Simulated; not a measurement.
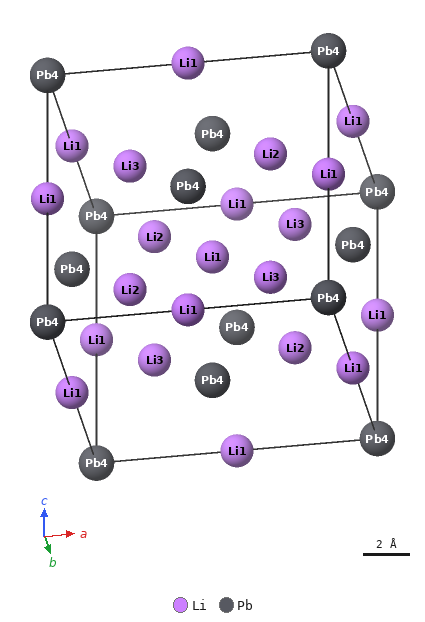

Figure 1. The structure as given in the input (spheres-only view of the cell 4 times as large as that of the calculation, set on its symmetry axes, seen at an oblique angle; atoms are numbered from 1 in the order of the input). An atom can appear more than once, as a periodic image.

**Single-point calculation, with input and output: Li₃Pb**

System: Li₃Pb (Fm-3m, 4 atoms in the cell).
Method: DFT, PBE, plane waves, PAW, no spin polarisation.

The structure derives from an entry of the Crystallography Open Database. Some settings of this run were made unusual or wrong on purpose. Figures and captions count atoms from 1; the log counts them from 0 in places.

### Input
```yaml
crystal:
  lattice:
    - [0.0, 6.31829862, 6.31829862]
    - [6.31829862, 0.0, 6.31829862]
    - [6.31829862, 6.31829862, 0.0]
  atoms:
    - { symbol: Li, position: [0.5, 0.5, 0.5] }
    - { symbol: Li, position: [0.25, 0.25, 0.25] }
    - { symbol: Li, position: [0.75, 0.75, 0.75] }
    - { symbol: Pb, position: [0.0, 0.0, 0.0] }
basis:
  ecutwfc: 420
  ecutrho_ratio: 4
kpoints:
  mp_grid: { grid: [10, 10, 10] }
hamiltonian:
  xc: pbe
scf:
  occupations: { method: gaussian, width: 0.05 }
  max_iter: 50
output:
  forces: true
  stress: true
```

Hardware: 4 threads of Arm Neoverse V1, 24 GiB of memory available, shared host.

Command:
```bash
dft run input.yaml --threads 4 --pin off --max-ram 9216MiB --backend cpu --events-out ev --progress --plain --runs-dir out
```

### Output
```
Engine: dft, aarch64-unknown-linux-gnu
Pseudopotentials: kind: paw
Pseudopotential: Li, paw, valence charge 3, recommended cutoff 420 eV (normal), Li.paw
Pseudopotential: Pb, paw, valence charge 14, recommended cutoff 420 eV (normal), Pb.paw
Functional definition: PBE
  parameter kappa = 0.804
  parameter beta = 0.06672455060314922
  exchange = pbe_x(kappa = kappa, mu = beta*pi^2/3)
  correlation = pbe_c(beta = beta)
Crystal: 4 atoms, lattice volume = 504.464 Å³
Basis set: ecut = 420 eV, 9841 PW (Γ), exchange–correlation on 120×120×120 points (8 copies of the dense FFT grid, shifted against one another)
Bands: 16, of which v1, the nominal top of the filled ones, is band 12 counted from 1 (11 counted from 0)
Symmetry: 48 space group operations
Space group: Fm-3m (ITA 225), of the structure as read, at distance tolerance 8.0e-5 Å
k-points: 47 of 1000
Non-local potential: Li, projectors of the file, l = 0: 3, l = 1: 2, l = 2: 1
Non-local potential: Pb, projectors of the file, l = 0: 2, l = 1: 2, l = 2: 2, l = 3: 2
PAW form: soft (Blöchl's): semilocal exchange-correlation on the pseudo side does not see the compensation charge
PAW one-centre angular grid: Li, 110 points (default); XC on 64 Gauss nodes
PAW one-centre angular grid: Pb, 590 points (default); XC on 64 Gauss nodes
Initial density: superposition of atomic densities (neutral atoms: chi_scale 0, normalization atom), corrected by the library's trained network
Initial wavefunctions: pseudopotential atomic-orbital guess
Functional: x = pbe(κ = 0.804, μ = 0.2195149727645171), c = pbe(β = 0.06672455060314922)
SCF iter   1: F=—  HF=-12514.439054 eV  |F-HF|=—  |Δ(HF+E_count)|=         —  Δρ=8.22e-3  dr2=3.27e0  ethr=1.77e-3  ⟨swp⟩=7.0  Hψ=4321  notcnv=0
preconditioner: auto → Kerker (q_TF=auto, 1.631 Å⁻¹)  [metal: Δε(μ)=0.008 eV  Ē_g=1.153 eV  σ=0.050 eV  W_gap=0.09  n_scr=26 (ndim 8)  ℏωp=3.7 eV  f_vac=0.000  D(μ)=19.63/eV (n_scr^D=168)]
SCF iter   2: F=—  HF=-12514.124362 eV  |F-HF|=—  |Δ(HF+E_count)|=   3.15e-1  Δρ=2.59e-3  dr2=1.43e-1  ethr=1.77e-3  ⟨swp⟩=2.9  Hψ=1463  notcnv=0  defer=4
SCF iter   3: F=—  HF=-12514.138313 eV  |F-HF|=—  |Δ(HF+E_count)|=   1.40e-2  Δρ=1.92e-3  dr2=1.02e-1  ethr=6.22e-4  ⟨swp⟩=1.0  Hψ=752  notcnv=0
SCF iter   4: F=—  HF=-12514.156928 eV  |F-HF|=—  |Δ(HF+E_count)|=   1.86e-2  Δρ=6.09e-4  dr2=7.01e-3  ethr=4.42e-4  ⟨swp⟩=2.0  Hψ=1075  notcnv=0
SCF iter   5: F=—  HF=-12514.161945 eV  |F-HF|=—  |Δ(HF+E_count)|=   5.02e-3  Δρ=1.72e-4  dr2=4.19e-4  ethr=3.05e-5  ⟨swp⟩=2.0  Hψ=1080  notcnv=0
SCF iter   6: F=—  HF=-12514.162471 eV  |F-HF|=—  |Δ(HF+E_count)|=   5.26e-4  Δρ=7.49e-5  dr2=1.82e-4  ethr=1.82e-6  ⟨swp⟩=3.0  Hψ=1270  notcnv=0
SCF iter   7: F=—  HF=-12514.162501 eV  |F-HF|=—  |Δ(HF+E_count)|=   3.00e-5  Δρ=2.47e-5  dr2=9.85e-6  ethr=7.90e-7  ⟨swp⟩=3.0  Hψ=1158  notcnv=0
SCF iter   8: F=—  HF=-12514.162504 eV  |F-HF|=—  |Δ(HF+E_count)|=   2.93e-6  Δρ=9.99e-6  dr2=2.50e-6  ethr=4.28e-8  ⟨swp⟩=2.0  Hψ=1155  notcnv=0
SCF iter   9: F=-12514.162504 eV  HF=-12514.162504 eV  |F-HF|=1.86e-8  |Δ(HF+E_count)|=   9.97e-8  Δρ=2.33e-6  dr2=1.11e-7  ethr=2.19e-9  ⟨swp⟩=3.5  Hψ=2761  notcnv=0
SCF 1 converged in 9 iterations: F = -12514.162504 eV  dr2 = 1.11e-7
  greatest PAW one-centre occupation: 1.000 electrons in one spin orbital (limit 2), on the Li atom at site 2 (counted from 0), in its partial waves of l = 0
SCF converged after 9 iterations
Free energy (F): -12514.162504 eV
Harris-Foulkes:  -12514.162504 eV  (|F-HF|=1.86e-8)
Internal energy: -12514.147199 eV  (E = F + TS)
E sigma→0 (E₀):  -12514.154852 eV
Entropy (-TS):   -0.015304 eV (-3.826 meV/atom)
Fermi energy:    -1.459918 eV
--- Per-component energies (eV) ---
  E_band       = -523.422515
  E_kinetic    = 339.662917
  E_local      = -2727.407809  (includes V_loc(G=0)·N_el)
  E_nonlocal   = 248.930847
  E_hartree    = 1072.765172
  E_xc         = -241.114674
  E_vxc        = -158.199705  (∫ρ·V_xc dr)
  E_paw        = -10467.907543  (= ΣΔE_a)
  E_vpaw       = -371.937102  (= ΣTr[D̂ρ^β])
  E_aug_tail   = 0.000069  (compensation charges beyond the density's cutoff)
  E_ewald      = -739.076178
  E_smearing   = -0.015304  (= −TS)
  E_closure    = -0.000000  (closes the sum)
  Σ components = -12514.162504   (vs F -12514.162504, Δ=0.00e0)
--- Forces (eV/Å), atoms counted from 1 ---
  atom   1  Li     0.00000000    -0.00000000    -0.00000000
  atom   2  Li     0.00000000    -0.00000000    -0.00000000
  atom   3  Li     0.00000000    -0.00000000    -0.00000000
  atom   4  Pb     0.00000000     0.00000000    -0.00000000
  max |Σ_I F_I| component: 2.31e-18 eV/Å
--- Stress (GPa, compression-positive) ---
       -1.288891       0.000000       0.000000
        0.000000      -1.288891       0.000000
        0.000000      -0.000000      -1.288891
  P = ⅓ Tr σ = -1.2889 GPa (-12.889 kbar)
```

### Outcome

- outcome: converged
- space group (tolerance 0.01 Å): Fm-3m (225)
- electrons treated: 23
- free energy: −12514.1625 eV
- Fermi energy: −1.460 eV
- pressure: −1.29 GPa
- largest force (length of the vector): under 0.001 eV/Å
- wall time: 6.3 s (CPU time 24 s)
- peak memory: 0.89 GiB

A setting was made wrong on purpose: a lattice typed in bohr (`crystal.lattice`). Numbers in bohr are read as ångström, so the cell is 1.89 times too large and the atoms hardly bond. The program still converged, but the numbers can't be taken as results for the intended system.
